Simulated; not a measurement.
# The self-interstitial O_i (6-fold void) in SiO2 (P3_121) at charge 0, part 2 of 2

Wanted: the geometry of O_i (6-fold void) at charge 0 in SiO2 (P3_121), and the states that it brings. We take a cell of 72 host atoms with 1 O put in.

Plane-wave PAW DFT, r2SCAN; relaxation and single points of a defect supercell.

So far: Set-up; Geometry, r2SCAN.

### Step 2. Geometry, r2SCAN (continued)

Level of this step: plane-wave PAW DFT, r2SCAN; relaxation of all atoms of a defect supercell; PAW set soft_1.

Relaxation path:

```csv
step,energy less that of the first step (eV),largest force component (eV/Å)
1,0.0000,3.5306
2,-2.2689,2.0489
3,-4.1239,1.7642
4,-4.9892,1.6052
5,-5.0570,2.2207
6,-5.2287,0.9160
7,-5.3348,0.8768
8,-5.4813,1.2382
9,-5.6680,0.8992
10,-5.4963,4.5534
11,-5.8676,0.3683
12,-5.9601,0.2656
13,-6.0716,1.0048
14,-6.2818,0.9209
15,-6.4282,0.2018
16,-6.4480,0.1426
17,-6.4408,0.3980
18,-6.4481,0.1115
19,-6.4504,0.0546
20,-6.4508,0.0086
21,-6.4508,0.0087
```

Relaxation steps 10, 17 were tried and not accepted.

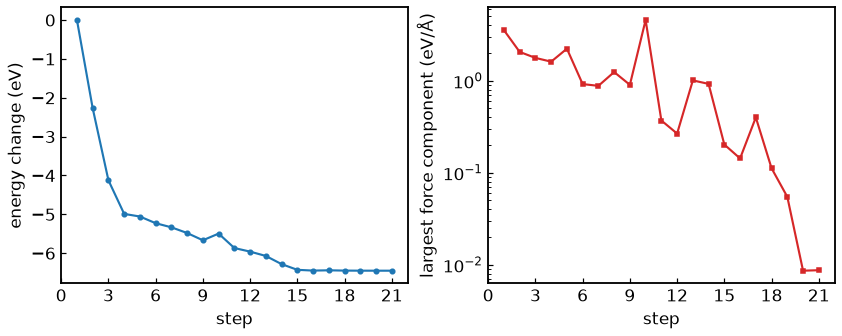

Energy and largest force along the relaxation.

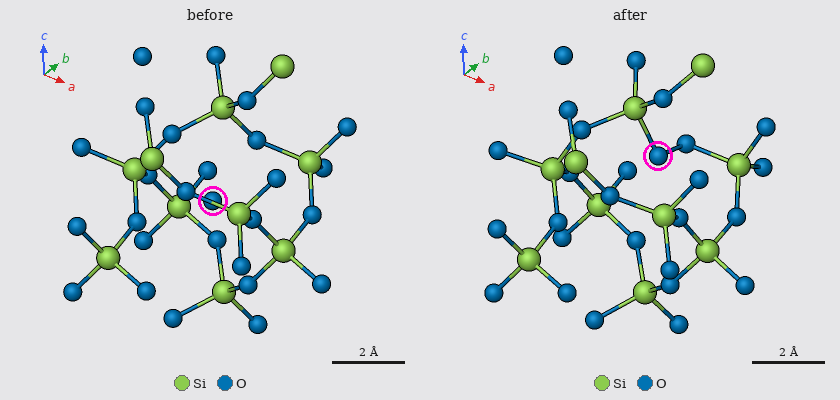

Before and after: the atoms that start within 5 Å of the centre. O73, which moves most, is ringed if it is among them. Bonds to atoms that aren't drawn are left out.

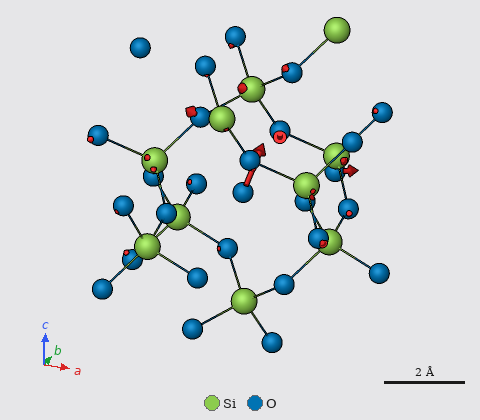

Displacements in the relaxation from the typed sites near the centre, scaled, the mean shift taken out; the longest in the cell stands for 1.45 Å. Bonds to atoms that aren't drawn are left out.

The atoms that moved most (Å, from the sites as typed, ahead of the random displacement, the mean shift of all atoms taken out):

| atom | dx | dy | dz | length |
| --- | --- | --- | --- | --- |
| O73 | -0.164 | 0.925 | 1.100 | 1.447 |
| O42 | -0.434 | 0.551 | -0.320 | 0.771 |
| O61 | 0.244 | 0.409 | 0.014 | 0.477 |
| O8 | -0.041 | -0.410 | 0.208 | 0.461 |
| Si38 | 0.001 | -0.367 | 0.066 | 0.373 |
| O72 | -0.007 | 0.210 | -0.203 | 0.292 |
| O59 | -0.026 | 0.219 | -0.149 | 0.266 |
| Si55 | 0.049 | 0.228 | -0.096 | 0.252 |

The largest force component ends at 0.0087 eV/Å, within the tolerance of 0.02 eV/Å. The energy fell by 6.45 eV, counted from the randomly displaced start.

Neighbours of O73 at the end:

```csv
atom,distance (Å)
O42,1.452
Si38,1.654
Si57,2.369
O8,2.445
O40,2.647
O9,2.735
O41,2.762
O43,2.776
```

Among the bonds that opened: Si38–O42 1.62 to 2.59 Å.

Among the atoms that came to bonding distance: Si38–O73 1.65 Å (from 2.62); O42–O73 1.45 Å (from 2.22).

### Step 3. Levels and charges at this geometry

The relaxed structure is kept and the sampling changed to a 2×2×2 shifted mesh. This run also reports how far each state near the gap is spread.

The sampling is now a 2×2×2 shifted mesh.

q0.point/input.yaml reads:

```yaml
crystal:
  checkpoint: "../q0.relax_smeared.run"
  host: checkpoint
basis:
  ecutwfc: 500
  xc_grid: 2
hamiltonian:
  xc: r2scan
  pseudopotentials: { kind: paw, paw: { folder: soft_1 } }
kpoints:
  mp_grid: { grid: [2, 2, 2], shift: [0.5, 0.5, 0.5] }
scf:
  occupations: { method: fermi_dirac, width: 0.01 }
  max_iter: 60
output:
  forces: true
  eigenvalues: true
  charged_corrections:
    epsilon: [2.49, 2.49, 2.52]
    static_epsilon: [4.64, 4.64, 4.86]
    defect_position: [0.496901, 0.162989, 0.099574]
  eigenstates: { localisation: true }
  populations: true
  band_densities: [{ bands: [v1, v1] }, { bands: [c1, c1] }]
  write_density: true
  write_potential: true
  volumetric_format: npy
  elf: true
checkpoint:
  read: "../q0.relax_smeared.run"
  write: "../q0.point.run"
  compress: false
  write_wavefunctions: false
  write_every: 100000
```

On the command line:

```bash
$ dft run input.yaml --threads 8 --pin off --max-ram 22609MiB --backend cpu --events-out ev --progress --plain --runs-dir out
```

Numbers of over 12 decimals in the logs are rounded to 6 here.

The log of the run:

```text
[...]
crystal.checkpoint: the structure is that of <dir>, a `relax` run, at its step 21: its result, under r2scan at a charge of 0 e; 73 atoms read, 0 with a starting moment; crystal.structure_sha256 for this input is
[...]
Crystal: 73 atoms, lattice volume = 908.797 Å³
Basis set: ecut = 500 eV, 23025 PW (Γ), exchange–correlation on 144×144×160 points (8 copies of the dense FFT grid, shifted against one another)
Bands: 268, of which v1, the nominal top of the filled ones, is band 195 counted from 1 (194 counted from 0)
Symmetry: 1 space group operations
[...]
k-points: 4 of 8 (time reversal used)
[...]
SCF iter   4: F=-43285.929794 eV  HF=-43285.929794 eV  |F-HF|=7.90e-9  |Δ(HF+E_count)|=   5.15e-9  Δρ=2.19e-6  dr2=3.98e-8  dr2_τ=2.81e-9  ethr=2.56e-11  ⟨swp⟩=11.5  Hψ=8401  notcnv=0
SCF 1 converged in 4 iterations: F = -43285.929794 eV  dr2 = 3.98e-8
[...]
SCF converged after 4 iterations
Free energy (F): -43285.929794 eV
[...]
Internal energy: -43285.929794 eV  (E = F + TS)
E sigma→0 (E₀):  -43285.929794 eV
Fermi energy:    5.811763 eV
[...]
--- Forces (eV/Å), atoms counted from 1 ---
  atom   1  Si     0.00273023    -0.00221322     0.00699284
  atom   2  Si    -0.00006531    -0.00181608    -0.00579188
  atom   3  Si     0.00220882     0.00629227    -0.00093955
  [... 4 atoms left out ...]
  atom   8  O      0.00026416     0.00583999    -0.00436463
  [... 9 atoms left out ...]
  atom  18  O      0.00163135    -0.00000101    -0.00109126
  [... 4 atoms left out ...]
  atom  23  O     -0.00099565    -0.00152433    -0.00105932
  [... 13 atoms left out ...]
  atom  37  Si    -0.00617509    -0.00595714     0.00655563
  atom  38  Si    -0.00569367    -0.00649728    -0.00312632
  [... 3 atoms left out ...]
  atom  42  O     -0.00109084     0.00545823    -0.01113140
  atom  43  O     -0.00335740     0.00426175    -0.00588048
  [... 5 atoms left out ...]
  atom  49  O      0.00392343    -0.00147057     0.00391685
  [... 23 atoms left out ...]
  atom  73  O      0.00125725    -0.00730893     0.00229775
  max |Σ_I F_I| component: 1.50e-3 eV/Å
--- Band table (eV) ---
[...]
[... further k-points left out ...]
--- Löwdin populations: 73 sites ---
  site symbol       q [e]
     0     Si      2.1963
     1     Si      2.1973
     2     Si      2.2062
  [... 4 atoms left out ...]
     7      O      6.7841
  [... 9 atoms left out ...]
    17      O      6.7882
  [... 4 atoms left out ...]
    22      O      6.7895
  [... 13 atoms left out ...]
    36     Si      2.1958
    37     Si      2.2044
  [... 3 atoms left out ...]
    41      O      6.3896
    42      O      6.7876
  [... 5 atoms left out ...]
    48      O      6.7910
  [... 23 atoms left out ...]
    72      O      6.4221
  spilling = 0.013527 (of n_electrons = 390.000000)
--- Band densities, each state counted as filled ---
  window                                       electrons  max residual (eV)  cut levels
  bands: [v1, v1]                               2.000000             2.9e-9           0
  bands: [c1, c1]                               2.000000             1.2e-4           0
```

Run time: 58 s. Hardware: 8 threads of Arm Neoverse V2, shared host; peak memory 5.6 GiB; 7.5 min of CPU time.

Reading the cycles: dr2 is the Hartree energy of the density residual (eV), the measure of convergence; HF is the Harris–Foulkes estimate of the energy, which meets the free energy F at convergence.

Under r2SCAN at a 2×2×2 shifted mesh the largest force component on this structure is 0.01 eV/Å.

From eigenstates.tsv, first k-point; energies on the run's zero. The participation number counts the atoms that a state is spread over, of 73; bands count from 0.

| spin | band | energy (eV) | occupation | participation | largest share on | share |
| --- | --- | --- | --- | --- | --- | --- |
| both | 189 | 1.983 | 2.00 | 40.4 | O33 | 0.05 |
| both | 190 | 2.003 | 2.00 | 38.3 | O18 | 0.05 |
| both | 191 | 2.045 | 2.00 | 36.4 | O26 | 0.05 |
| both | 192 | 2.067 | 2.00 | 25.4 | O13 | 0.09 |
| both | 193 | 2.421 | 2.00 | 4.4 | O42 | 0.34 |
| both | 194 | 3.008 | 2.00 | 3.0 | O42 | 0.42 |
| both | 195 | 8.613 | 0.00 | 3.1 | O42 | 0.42 |
| both | 196 | 9.572 | 0.00 | 67.8 | O15 | 0.02 |
| both | 197 | 10.255 | 0.00 | 49.5 | O9 | 0.04 |
| both | 198 | 10.293 | 0.00 | 50.0 | O36 | 0.03 |
| both | 199 | 10.483 | 0.00 | 63.6 | O62 | 0.03 |

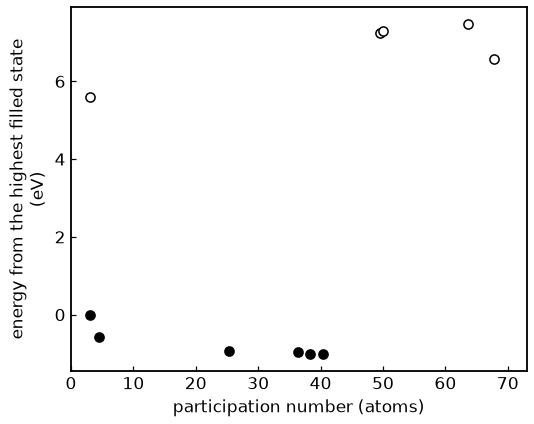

States next to the filling edge at the first k-point: energy against spread. Filled marks are occupied, open marks empty.

Under r2SCAN at the first k-point of a 2×2×2 shifted mesh, the highest filled state is spread over 3 of 73 atoms, and the lowest empty one, 5.60 eV above it, is spread over 3 of 73 atoms.

Valence electrons by atom (Löwdin), nearest atoms first, with the excess over far atoms of the same element, which can also hold differences between inequivalent host sites (the log counts sites from 0):

```
atom  distance from the centre (Å)  electrons  excess
 O73                          1.45      6.422  -0.369
 O43                          2.23      6.788  -0.003
 O23                          2.26      6.789  -0.002
 O18                          2.42      6.788  -0.003
 Si3                          2.48      2.206   0.007
 O49                          2.52      6.791   0.000
Si37                          2.55      2.196  -0.003
  O8                          2.57      6.784  -0.007
```

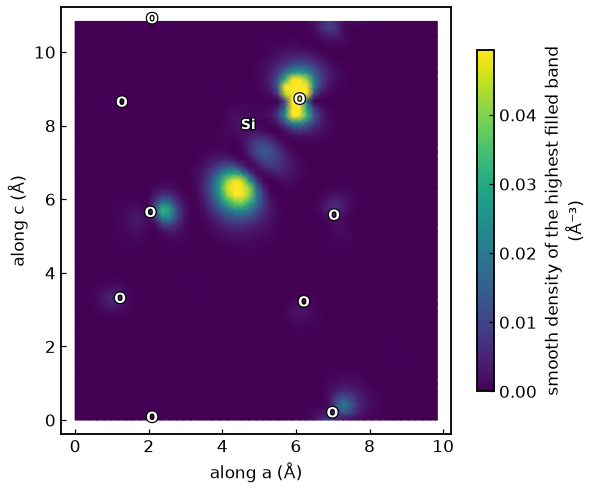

Smooth density of the highest filled band in the ac plane at fractional y = 0.163, through the centre, with atoms of O and Si within 0.45 Å of it.

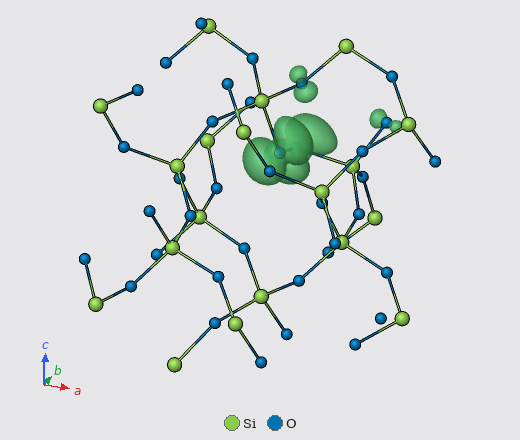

Surface of smooth density of the highest filled band = 0.081 Å⁻³, which holds about 70 % of the integral of its size. Atoms within 5.5 Å of the centre are drawn. Bonds to atoms that aren't drawn are left out.

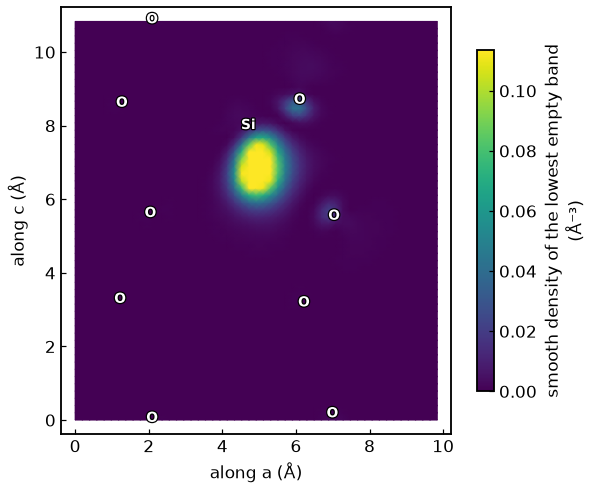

Smooth density of the lowest empty band in the ac plane at fractional y = 0.163, through the centre, with atoms of O and Si within 0.45 Å of it.

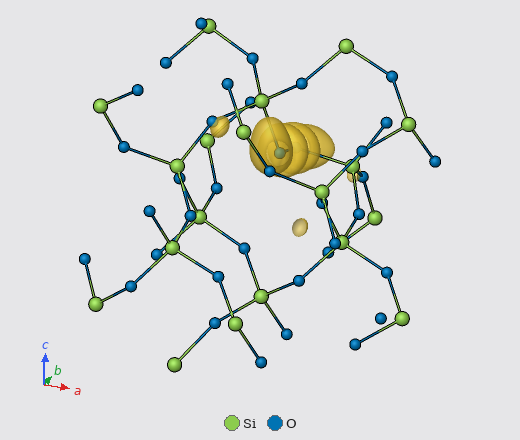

Surface of smooth density of the lowest empty band = 0.078 Å⁻³, which holds about 70 % of the integral of its size. Atoms within 5.5 Å of the centre are drawn. Bonds to atoms that aren't drawn are left out.

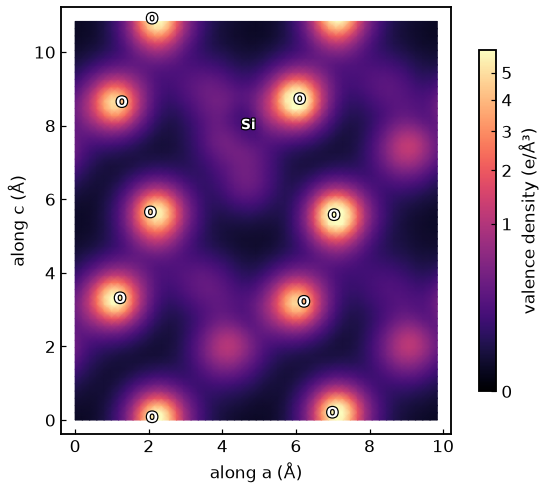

Valence density in the ac plane at fractional y = 0.163, through the centre, with atoms of O and Si within 0.45 Å of it. It is the smooth field of the valence electrons, not physical close to the nuclei. The colour scale is stretched toward low values.

### Step 4. Summary of results

```
charge                                                                 : 0
total moment                                                           : none, the run has no spin polarisation
energy gained in the first finished relaxation of this state as set up : 6.45 eV, from the start as set up
largest displacement from the places given at the start                : 1.45 Å
neighbours of O73                                                      : O 1.45, Si 1.65, Si 2.37, O 2.45, O 2.65, O 2.73, O 2.76, O 2.78 Å
highest filled state at the first k-point                              : spread over 3 of 73 atoms
lowest empty state at the first k-point                                : 5.60 eV above it, spread over 3 of 73 atoms
```

At charge 0 the cell relaxes by 6.45 eV from its start (a figure that depends in part on that start) in its first finished relaxation; after the last one (r2SCAN) atoms stand up to 1.45 Å from the places given at the start; at the first k-point the highest filled state is spread over 3 of 73 atoms and the lowest empty one lies 5.60 eV above it. The energy fell by 6.451 eV from the randomly displaced start; against the sites as typed, O73 ends farthest off, by 1.45 Å, once the mean shift is taken out. O73 ends 1.45 Å from where it was put, so the defect's name tells the start alone. Fixed occupations did not converge here, and a width of 0.01 eV did. Limits: r2SCAN makes the gap too small and tends to spread out bound carriers.

[Logs are printed without paths, hosts, clocks, repeated set-up lines and the standing remarks that a program may print on its own settings, such as how far it seeks lower states.]

[Hosts, paths, dates, database ids (printed as entryN), source tags and the programs' standing remarks are cut or masked in the printed files.]

[A defect's name tells the site on which it was built; relaxed atoms can leave that site.]

[For some hosts the program warned that the k-mesh of the response run may be too coarse for force constants and the static dielectric constant; such warnings are not shown here.]
